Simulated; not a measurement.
## CdO (Monteponite, Fm-3m): phonons up a ladder of methods

Aim: how much do the phonons of CdO (Monteponite, Fm-3m) hang on the functional and the potentials, and what does each cost?

Main program and level: unnamed code; DFT PBEsol, scalar-relativistic, plane waves, PAW; PAW set soft_1, in the first sound run; inputs show where later runs differ.

Experimental background.

For CdO, rocksalt (literature value from the 1960s), “Correlations of charge neutrality level with electronic structure and p-d hybridization” (2017, pmc:5244377) quotes earlier work: infrared mode (zone-centre TO) 262 cm⁻¹ [Literature value from 1960s infrared work, described only as suggested; sample details …].

## (1) The starting structure

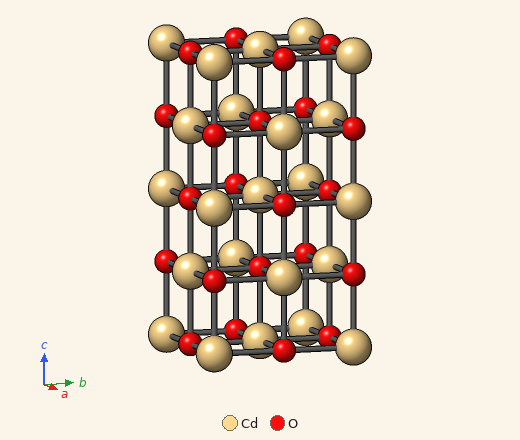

Start, viewed slightly off an axis; cadmium orange, oxygen red. 1×1×2 cells are drawn. This picture shows the conventional cell, with its axes. Some periodic images of atoms are drawn too.

## (2) Relaxation

The cell and atoms are relaxed, since residual forces and stress would shift the frequencies.

Contents of input.yaml:

```yaml
crystal:
  lattice:
    - [0.0, 2.3495, 2.3495]
    - [2.3495, 0.0, 2.3495]
    - [2.3495, 2.3495, 0.0]
  atoms:
    - { symbol: Cd, position: [0.0, 0.0, 0.0] }
    - { symbol: O, position: [0.5, 0.5, 0.5] }
kpoints:
  mp_grid: { grid: [16, 16, 16] }
hamiltonian:
  xc: pbesol
  pseudopotentials: { kind: paw, paw: { folder: soft_1 }, xc_functional: pbe }
scf:
  occupations: { method: gaussian, width: 0.1 }
output:
  forces: true
  stress: true
  eigenvalues: true
  write_density: true
  write_potential: true
  elf: true
  volumetric_format: npy
relax:
  adjacent_minimum: "off"
  f_tol: 0.005
  max_steps: 80
  cell: { stress_tol: 0.05 }
```

Run with:

```sh
> dft run input.yaml --threads 4 --pin off --max-ram 16384MiB --backend cpu --events-out ev --progress --plain --runs-dir out
```

Numbers of over 12 decimals in the logs are rounded to 6 here.

The program printed:

```text
Engine: dft, aarch64-unknown-linux-gnu
Pseudopotentials: kind: paw
Pseudopotential: Cd, paw, valence charge 20, recommended cutoff 420 eV (normal), soft_1/Cd.paw
Pseudopotential: O, paw, valence charge 6, recommended cutoff 420 eV (normal), soft_1/O.paw
Functional definition: PBEsol
  exchange = pbesol_x
  correlation = pbesol_c
Crystal: 2 atoms, lattice volume = 25.939 Å³
Basis set: ecut = 420 eV, 531 PW (Γ), exchange–correlation on 48×48×48 points (8 copies of the dense FFT grid, shifted against one another)
Bands: 17, of which v1, the nominal top of the filled ones, is band 13 counted from 1 (12 counted from 0)
Symmetry: 48 space group operations
Space group: Fm-3m (ITA 225), of the structure as read, at distance tolerance 3.0e-5 Å
k-points: 145 of 4096
Non-local potential: Cd, projectors of the file, l = 0: 3, l = 1: 2, l = 2: 2, l = 3: 1
Non-local potential: O, projectors of the file, l = 0: 2, l = 1: 2, l = 2: 1
PAW form: soft (Blöchl's): semilocal exchange-correlation on the pseudo side does not see the compensation charge
PAW frozen core: Cd, regenerated for the run's functional, and the local potential with it (the file was generated under x = pbe(κ = 0.804, μ = 0.219515), c = pbe(β = 0.066725))
PAW frozen core: O, regenerated for the run's functional, and the local potential with it (the file was generated under x = pbe(κ = 0.804, μ = 0.219515), c = pbe(β = 0.066725))
PAW one-centre angular grid: Cd, 590 points (default); XC on 64 Gauss nodes
PAW one-centre angular grid: O, 110 points (default); XC on 64 Gauss nodes
Initial density: superposition of atomic densities (chi_scale 0.1, normalization cell, long waves kept (reshape's long-wave potential 0.00 eV rms))
Initial wavefunctions: pseudopotential atomic-orbital guess
Functional: x = pbesol(κ = 0.804, μ = 0.123457), c = pbesol(β = 0.046)
SCF iter   1: F=—  HF=-8745.035915 eV  |F-HF|=—  |Δ(HF+E_count)|=         —  Δρ=9.74e-2  dr2=1.81e0  ethr=3.10e-3  ⟨swp⟩=4.2  Hψ=10581  notcnv=0
preconditioner: auto → none  [insulator: Δε(μ)=0.394 eV  Ē_g=15.913 eV  σ=0.100 eV  W_gap=0.56  n_scr=14 (ndim 8)  ℏωp=30.9 eV  f_vac=0.000  D(μ)=0.18/eV (n_scr^D=0)  ε∞_Penn≈4.8]
SCF iter   2: F=—  HF=-8744.560736 eV  |F-HF|=—  |Δ(HF+E_count)|=   4.75e-1  Δρ=2.76e-2  dr2=7.81e-2  ethr=3.10e-3  ⟨swp⟩=2.0  Hψ=5365  notcnv=0
SCF iter   3: F=—  HF=-8744.550979 eV  |F-HF|=—  |Δ(HF+E_count)|=   9.76e-3  Δρ=9.06e-3  dr2=7.82e-3  ethr=3.00e-4  ⟨swp⟩=2.9  Hψ=5782  notcnv=0
SCF iter   4: F=—  HF=-8744.553825 eV  |F-HF|=—  |Δ(HF+E_count)|=   2.85e-3  Δρ=2.17e-3  dr2=5.37e-4  ethr=3.01e-5  ⟨swp⟩=2.1  Hψ=2907  notcnv=0
SCF iter   5: F=—  HF=-8744.554117 eV  |F-HF|=—  |Δ(HF+E_count)|=   2.92e-4  Δρ=1.33e-4  dr2=2.94e-6  ethr=2.07e-6  ⟨swp⟩=2.0  Hψ=3908  notcnv=0
SCF iter   6: F=—  HF=-8744.554111 eV  |F-HF|=—  |Δ(HF+E_count)|=   6.18e-6  Δρ=1.04e-5  dr2=1.98e-8  ethr=3.85e-10  ⟨swp⟩=5.8  Hψ=14386  notcnv=0
SCF iter   7: F=-8744.554111 eV  HF=-8744.554111 eV  |F-HF|=6.00e-11  |Δ(HF+E_count)|=   1.22e-9  Δρ=9.18e-7  dr2=1.10e-10  ethr=7.63e-11  ⟨swp⟩=4.0  Hψ=11827  notcnv=0
SCF 1 converged in 7 iterations: F = -8744.554111 eV  dr2 = 1.10e-10
  greatest PAW one-centre occupation: 1.000 electrons in one spin orbital (limit 2), on the Cd atom at site 0 (counted from 0), in its partial waves of l = 0
relax step   1: F+E_penalty+E_count = -8744.55411125 eV  Δ(F+E_penalty+E_count) = +0.000e0 eV  max|allowed force component| = 6.574e-30 eV/Å  Δτ_max = 0.0000 Å  P = -0.738 GPa  Ω = 25.939 Å³  (7 SCF iters, dr2 threshold 1.00e-7 eV, accepted)
Crystal: 2 atoms, lattice volume = 25.781 Å³
Initial density: handed on by an earlier stage of this run
Initial wavefunctions: those handed on with the density
iter 1 solved again at ethr=2.17e-7 eV; its pass at ethr=3.10e-3 eV (dr2=5.63e-5 eV) is discarded
SCF iter   1: F=—  HF=-8744.554737 eV  |F-HF|=—  |Δ(HF+E_count)|=         —  Δρ=4.47e-4  dr2=3.94e-5  ethr=2.17e-7  ⟨swp⟩=2.0  Hψ=13531  notcnv=0
preconditioner: auto → none  [insulator: Δε(μ)=0.171 eV  Ē_g=15.351 eV  σ=0.100 eV  W_gap=0.68  n_scr=14 (ndim 8)  ℏωp=31.0 eV  f_vac=0.000  D(μ)=0.12/eV (n_scr^D=0)  ε∞_Penn≈5.1]
SCF iter   2: F=—  HF=-8744.554728 eV  |F-HF|=—  |Δ(HF+E_count)|=   9.20e-6  Δρ=2.14e-4  dr2=6.80e-6  ethr=1.52e-7  ⟨swp⟩=2.1  Hψ=3348  notcnv=0
SCF iter   3: F=—  HF=-8744.554727 eV  |F-HF|=—  |Δ(HF+E_count)|=   7.32e-7  Δρ=4.58e-5  dr2=5.43e-7  ethr=2.61e-8  ⟨swp⟩=2.9  Hψ=4187  notcnv=0
iter 4 did not close the SCF: its close was put off for the readings that it lacked (scf_convergence_deferred on its scf_iter line)
SCF iter   4: F=-8744.554727 eV  HF=-8744.554727 eV  |F-HF|=4.53e-10  |Δ(HF+E_count)|=   6.27e-8  Δρ=8.77e-6  dr2=1.30e-8  ethr=2.09e-9  ⟨swp⟩=2.4  Hψ=3953  notcnv=0
iter 5 did not close the SCF: its close was put off for the readings that it lacked (scf_convergence_deferred on its scf_iter line)
SCF iter   5: F=-8744.554727 eV  HF=-8744.554727 eV  |F-HF|=1.82e-11  |Δ(HF+E_count)|=   1.88e-9  Δρ=9.08e-7  dr2=6.38e-11  ethr=4.99e-11  ⟨swp⟩=1.5  Hψ=2892  notcnv=0
SCF iter   6: F=-8744.554727 eV  HF=-8744.554727 eV  |F-HF|=1.82e-12  |Δ(HF+E_count)|=  1.27e-11  Δρ=4.76e-8  dr2=1.59e-13  ethr=1.00e-12  ⟨swp⟩=4.0  Hψ=10099  notcnv=0
SCF 2 converged in 6 iterations: F = -8744.554727 eV  dr2 = 1.59e-13
relax step   2: F+E_penalty+E_count = -8744.55472741 eV  Δ(F+E_penalty+E_count) = -6.162e-4 eV  max|allowed force component| = 5.522e-30 eV/Å  Δτ_max = 0.0000 Å  P = +0.161 GPa  Ω = 25.781 Å³  energy of the carried Pulay correction = +3.283e-4 eV  (6 SCF iters, dr2 threshold 2.00e-7 eV, accepted)
Crystal: 2 atoms, lattice volume = 25.809 Å³
iter 1 solved again at ethr=7.03e-9 eV; its pass at ethr=3.10e-3 eV (dr2=1.83e-6 eV) is discarded
SCF iter   1: F=—  HF=-8744.554683 eV  |F-HF|=—  |Δ(HF+E_count)|=         —  Δρ=8.08e-5  dr2=1.29e-6  ethr=7.03e-9  ⟨swp⟩=2.0  Hψ=13494  notcnv=0
preconditioner: auto → none  [insulator: Δε(μ)=0.171 eV  Ē_g=15.339 eV  σ=0.100 eV  W_gap=0.69  n_scr=14 (ndim 8)  ℏωp=31.0 eV  f_vac=0.000  D(μ)=0.12/eV (n_scr^D=0)  ε∞_Penn≈5.1]
SCF iter   2: F=—  HF=-8744.554683 eV  |F-HF|=—  |Δ(HF+E_count)|=   2.81e-7  Δρ=3.84e-5  dr2=2.21e-7  ethr=4.94e-9  ⟨swp⟩=2.1  Hψ=3376  notcnv=0
iter 3 did not close the SCF: its close was put off for the readings that it lacked (scf_convergence_deferred on its scf_iter line)
SCF iter   3: F=-8744.554683 eV  HF=-8744.554683 eV  |F-HF|=7.79e-9  |Δ(HF+E_count)|=   2.40e-8  Δρ=8.17e-6  dr2=1.74e-8  ethr=8.51e-10  ⟨swp⟩=2.9  Hψ=4192  notcnv=0
iter 4 did not close the SCF: its close was put off for the readings that it lacked (scf_convergence_deferred on its scf_iter line)
SCF iter   4: F=-8744.554683 eV  HF=-8744.554683 eV  |F-HF|=1.82e-11  |Δ(HF+E_count)|=   2.11e-9  Δρ=1.59e-6  dr2=4.26e-10  ethr=6.70e-11  ⟨swp⟩=2.4  Hψ=3966  notcnv=0
iter 5 did not close the SCF: its close was put off for the readings that it lacked (scf_convergence_deferred on its scf_iter line)
SCF iter   5: F=-8744.554683 eV  HF=-8744.554683 eV  |F-HF|=3.64e-12  |Δ(HF+E_count)|=  6.73e-11  Δρ=1.68e-7  dr2=2.17e-12  ethr=1.64e-12  ⟨swp⟩=1.4  Hψ=2784  notcnv=0
SCF iter   6: F=-8744.554683 eV  HF=-8744.554683 eV  |F-HF|=1.82e-12  |Δ(HF+E_count)|=  1.82e-12  Δρ=8.67e-9  dr2=5.18e-15  ethr=1.00e-12  ⟨swp⟩=3.1  Hψ=8727  notcnv=0
SCF 3 converged in 6 iterations: F = -8744.554683 eV  dr2 = 5.18e-15
relax step   3: F+E_penalty+E_count = -8744.55468276 eV  Δ(F+E_penalty+E_count) = +4.465e-5 eV  max|allowed force component| = 6.607e-30 eV/Å  Δτ_max = 0.0000 Å  P = -0.001 GPa  Ω = 25.809 Å³  energy of the carried Pulay correction = +2.695e-4 eV  (6 SCF iters, accepted)
Initial wavefunctions: pseudopotential atomic-orbital guess (no wavefunctions were taken with the density)
iter 1 solved again at ethr=9.46e-9 eV; its pass at ethr=3.10e-3 eV (dr2=2.46e-6 eV) is discarded
SCF iter   1: F=—  HF=-8744.554433 eV  |F-HF|=—  |Δ(HF+E_count)|=         —  Δρ=2.90e-5  dr2=3.29e-8  ethr=9.46e-9  ⟨swp⟩=3.1  Hψ=17218  notcnv=0
preconditioner: auto → none  [insulator: Δε(μ)=0.171 eV  Ē_g=15.340 eV  σ=0.100 eV  W_gap=0.69  n_scr=14 (ndim 8)  ℏωp=31.0 eV  f_vac=0.000  D(μ)=0.12/eV (n_scr^D=0)  ε∞_Penn≈5.1]
SCF iter   2: F=—  HF=-8744.554433 eV  |F-HF|=—  |Δ(HF+E_count)|=   2.35e-8  Δρ=1.30e-5  dr2=5.66e-9  ethr=1.27e-10  ⟨swp⟩=2.1  Hψ=3798  notcnv=0
SCF iter   3: F=—  HF=-8744.554433 eV  |F-HF|=—  |Δ(HF+E_count)|=   8.76e-9  Δρ=2.62e-6  dr2=4.72e-10  ethr=2.18e-11  ⟨swp⟩=2.0  Hψ=3772  notcnv=0
SCF iter   4: F=—  HF=-8744.554433 eV  |F-HF|=—  |Δ(HF+E_count)|=  1.93e-10  Δρ=5.14e-7  dr2=2.14e-11  ethr=1.82e-12  ⟨swp⟩=2.0  Hψ=4178  notcnv=0
iter 5 did not close the SCF: its close was put off for the readings that it lacked (scf_convergence_deferred on its scf_iter line)
SCF iter   5: F=-8744.554433 eV  HF=-8744.554433 eV  |F-HF|=1.82e-12  |Δ(HF+E_count)|=  1.27e-11  Δρ=7.05e-8  dr2=4.15e-13  ethr=1.00e-12  ⟨swp⟩=1.0  Hψ=2465  notcnv=0
iter 6 did not close the SCF: its close was put off for the readings that it lacked (scf_convergence_deferred on its scf_iter line)
SCF iter   6: F=-8744.554433 eV  HF=-8744.554433 eV  |F-HF|=1.82e-12  |Δ(HF+E_count)|=  1.82e-12  Δρ=3.45e-9  dr2=1.91e-15  ethr=1.00e-12  ⟨swp⟩=1.0  Hψ=2465  notcnv=0
iter 7 did not close the SCF: its close was put off for the readings that it lacked (scf_convergence_deferred on its scf_iter line)
SCF iter   7: F=-8744.554433 eV  HF=-8744.554433 eV  |F-HF|=0.00e0  |Δ(HF+E_count)|=  1.82e-12  Δρ=7.66e-10  dr2=9.99e-17  ethr=1.00e-12  ⟨swp⟩=1.0  Hψ=2465  notcnv=0
iter 8 did not close the SCF: its close was put off for the readings that it lacked (scf_convergence_deferred on its scf_iter line)
SCF iter   8: F=-8744.554433 eV  HF=-8744.554433 eV  |F-HF|=1.82e-12  |Δ(HF+E_count)|=  3.64e-12  Δρ=1.04e-10  dr2=2.72e-18  ethr=1.00e-12  ⟨swp⟩=1.0  Hψ=2465  notcnv=0
SCF iter   9: F=-8744.554433 eV  HF=-8744.554433 eV  |F-HF|=1.82e-12  |Δ(HF+E_count)|=    0.00e0  Δρ=3.74e-11  dr2=3.32e-19  ethr=1.00e-12  ⟨swp⟩=1.0  Hψ=5511  notcnv=0
SCF 4 converged in 9 iterations: F = -8744.554433 eV  dr2 = 3.32e-19
relax step   4: F+E_penalty+E_count = -8744.55443265 eV  Δ(F+E_penalty+E_count) = +2.501e-4 eV  max|allowed force component| = 4.799e-30 eV/Å  Δτ_max = 0.0000 Å  P = -0.017 GPa  Ω = 25.809 Å³  stress off target by 1.71e-2 GPa  SCF on the basis re-selected at this cell (its energy is not comparable with the rows above)  (9 SCF iters)
basis re-selected at this cell: Δ(F+E_penalty+E_count) = +2.501e-4 eV, ΔP = -0.016 GPa vs the last step (what re-selecting the basis moved, of the pressure what is left beyond the Pulay correction that the steps carried, after the strain that the cell walked since its last selection, with what the two solves' SCF thresholds leave and, on support functions, any second-order correction that the steps lacked; it is no m [...]
SCF converged after 9 iterations
Free energy (F): -8744.554433 eV
Harris-Foulkes:  -8744.554433 eV  (|F-HF|=1.82e-12)
Internal energy: -8744.553833 eV  (E = F + TS)
E sigma→0 (E₀):  -8744.554133 eV
Entropy (-TS):   -0.000600 eV (-0.300 meV/atom)
Fermi energy:    12.694870 eV
--- Per-component energies (eV) ---
  E_band       = -352.822018
  E_kinetic    = 607.750816
  E_local      = -3044.669286  (includes V_loc(G=0)·N_el)
  E_nonlocal   = 178.127746
  E_hartree    = 1396.825457
  E_xc         = -225.865859
  E_vxc        = -286.012907  (∫ρ·V_xc dr)
  E_paw        = -4187.683926  (= ΣΔE_a)
  E_vpaw       = -601.670453  (= ΣTr[D̂ρ^β])
  E_aug_tail   = 0.001152  (compensation charges beyond the density's cutoff)
  E_ewald      = -3469.417181
  E_core_change = 0.377249  (= ΣΔE_core)
  E_smearing   = -0.000600  (= −TS)
  E_closure    = -0.000000  (closes the sum)
  Σ components = -8744.554433   (vs F -8744.554433, Δ=0.00e0)
--- Forces (eV/Å), atoms counted from 1 ---
  atom   1  Cd    -0.00000000     0.00000000     0.00000000
  atom   2  O      0.00000000     0.00000000     0.00000000
  max |Σ_I F_I| component: 7.92e-30 eV/Å
--- Stress (GPa, compression-positive) ---
       -0.017066       0.000000       0.000000
        0.000000      -0.017066       0.000000
        0.000000       0.000000      -0.017066
  P = ⅓ Tr σ = -0.0171 GPa (-0.171 kbar)
--- Band table (eV; the first three rows and the last of 145) ---
  k-point 0: bands = [... 9 lower, 6.2608, 11.2067, 11.2067, 11.2067, 12.1138, 26.9196, 29.5403, 29.5403]
  k-point 1: bands = [... 9 lower, 6.2287, 10.7246, 11.2658, 11.2658, 12.6529, 26.5292, 28.9803, 29.1750]
  k-point 2: bands = [... 9 lower, 6.1692, 10.0544, 11.4305, 11.4305, 13.4992, 25.4228, 28.3388, 28.3388]
  k-point 144: bands = [... 9 lower, 6.8782, 9.5579, 9.5579, 10.7074, 18.5826, 21.4225, 21.4225, 23.2796]
--- Relaxed structure (3 steps of the walk, 3 accepted, 1 SCFs on fresh bases) ---
  F+E_penalty+E_count = -8744.55443265 eV   max|allowed force component| = 4.799e-30 eV/Å   (the final SCF, on the basis selected at the relaxed cell)
  cell:  # Å, volume = 25.8089 Å³
    - [0, 2.345561, 2.345561]
    - [2.345561, 0, 2.345561]
    - [2.345561, 2.345561, 0]
  atoms:
    - { symbol: Cd, position: [0, 0, 0] }
    - { symbol: O, position: [0.5, 0.5, 0.5] }
```

The job ended after 4.4 s (4 threads of Arm Neoverse V1, shared host; peak memory 0.42 GiB).

Relaxation path:

```tsv
step	energy less that of the first step (eV)	largest force component (eV/Å)	pressure (GPa)	volume (Å³)
1	0.0000	0.0000	-0.74	25.94
2	-0.0006	0.0000	0.16	25.78
3	-0.0006	0.0000	0.00	25.81
4*	-0.0003	0.0000	-0.02	25.81
```

Relaxation steps marked * repeat the geometry before them on a plane-wave basis chosen anew for their cell, so energy and pressure can jump there.

Forces are held to the 48 operations that the run works with; a distortion that breaks them can't arise in this run.

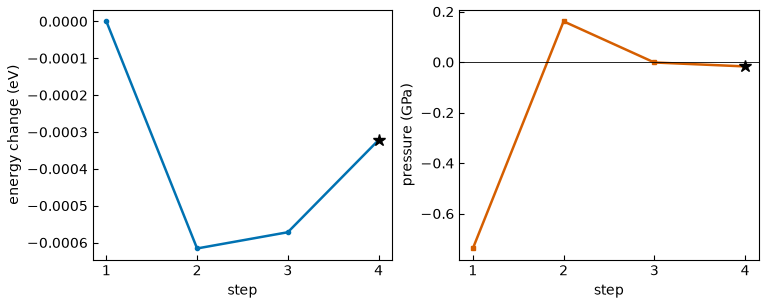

Energy and pressure along the relaxation. Stars mark steps on a basis chosen anew.

```tsv
conventional cell, symmetrised	before	after	change
a (Å)	4.699	4.691	-0.2 %
b (Å)	4.699	4.691	-0.2 %
c (Å)	4.699	4.691	-0.2 %
volume (Å³/atom)	12.97	12.90	-0.5 %
```

The relaxed structure:

```
Cd O
1.0
     0.00000    2.34556    2.34556
     2.34556    0.00000    2.34556
     2.34556    2.34556    0.00000
Cd O
1 1
Direct
  0.00000 0.00000 0.00000
  0.50000 0.50000 0.50000
```

Numbers from this step:

```yaml
pressure: -0.01707 GPa
volume_per_atom: 12.90 Å³
gap_on_the_k_mesh: 0 eV
```

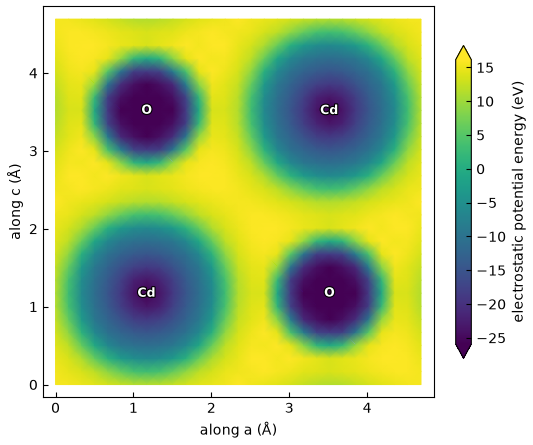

Electrostatic potential energy in the ac plane of the conventional cell at fractional y = 0.000, with atoms of Cd and O within 0.2 Å of it. With pseudopotentials it is smooth inside the atoms' cores, unlike the true potential. The map starts off the cell's origin, so that atoms lie inside it.

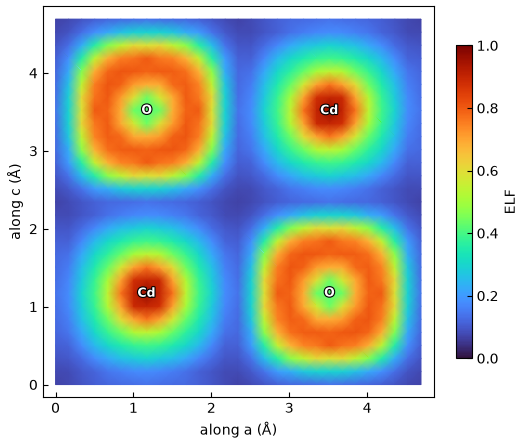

ELF in the ac plane of the conventional cell at fractional y = 0.000, with atoms of Cd and O within 0.2 Å of it. It is the smooth field of the valence electrons, not physical close to the nuclei. The map starts off the cell's origin, so that atoms lie inside it.

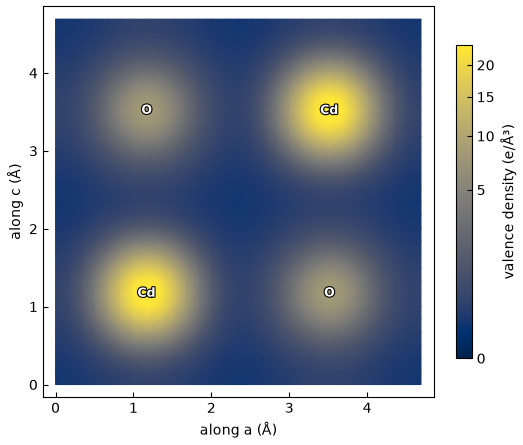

Valence density in the ac plane of the conventional cell at fractional y = 0.000, with atoms of Cd and O within 0.2 Å of it. It is the smooth field of the valence electrons, not physical close to the nuclei. The map starts off the cell's origin, so that atoms lie inside it. The colour scale is stretched toward low values.

In this step the volume went from 12.97 to 12.90 Å³/atom.

## (3) Relaxing to small forces for the phonons

Phonons need a cell at rest on their own settings, so the relaxation is repeated with tight tolerances on forces and stress, using the mesh and the filling of the phonon run that follows.

input.yaml, the sections that differ from step 2:

```yaml
crystal:
  lattice:
    - [0.0, 2.3455606363, 2.3455606363]
    - [2.3455606363, 0.0, 2.3455606363]
    - [2.3455606363, 2.3455606363, 0.0]
  atoms:
    - { symbol: Cd, position: [0.0, 0.0, 0.0] }
    - { symbol: O, position: [0.5, 0.5, 0.5] }
scf:
  occupations: { method: methfessel_paxton, width: 0.2 }
output:
  forces: true
  stress: true
  eigenvalues: true
relax:
  adjacent_minimum: "off"
  f_tol: 0.001
  max_steps: 60
  cell: { stress_tol: 0.01 }
# kpoints, hamiltonian: as in step 2
```

The program printed:

```text
[...]
Crystal: 2 atoms, lattice volume = 25.809 Å³
Basis set: ecut = 420 eV, 531 PW (Γ), exchange–correlation on 48×48×48 points (8 copies of the dense FFT grid, shifted against one another)
Bands: 17, of which v1, the nominal top of the filled ones, is band 13 counted from 1 (12 counted from 0)
Symmetry: 48 space group operations
[...]
k-points: 145 of 4096
[...]
k-point 144: bands = [... 9 lower, 6.8859, 9.5639, 9.5639, 10.7143, 18.5924, 21.4314, 21.4314, 23.2895]
--- Relaxed structure (2 steps of the walk, 2 accepted, 1 SCFs on fresh bases) ---
[...]
cell:  # Å, volume = 25.7995 Å³
    - [0, 2.345276, 2.345276]
    - [2.345276, 0, 2.345276]
    - [2.345276, 2.345276, 0]
  atoms:
    - { symbol: Cd, position: [0, 0, 0] }
    - { symbol: O, position: [0.5, 0.5, 0.5] }
[key lines of the parts left out:]
SCF converged after 4 iterations
Free energy (F): -8744.552898 eV
Fermi energy:    12.666396 eV
P = ⅓ Tr σ = 0.0081 GPa (0.081 kbar)
```

Run time: 2.9 s. Hardware: 4 threads; peak memory 0.41 GiB.

Little changed from the start: no atom moved by 0.005 Å and no cell edge by 0.1 %.

This step gave:

```
pressure : 0.008148 GPa
```

The forces vanish by symmetry and the pressure is 0.008 GPa, within the tolerances set. The cell now holds 12.90 Å³/atom.

[end of part 1 of 3]

[Logs are printed without paths, hosts, clocks, repeated set-up lines and the standing remarks that a program may print on its own settings, such as how far it seeks lower states.]

[Hosts, paths, dates, database ids (printed as entryN), source tags and the programs' standing remarks are cut or masked in the printed files.]
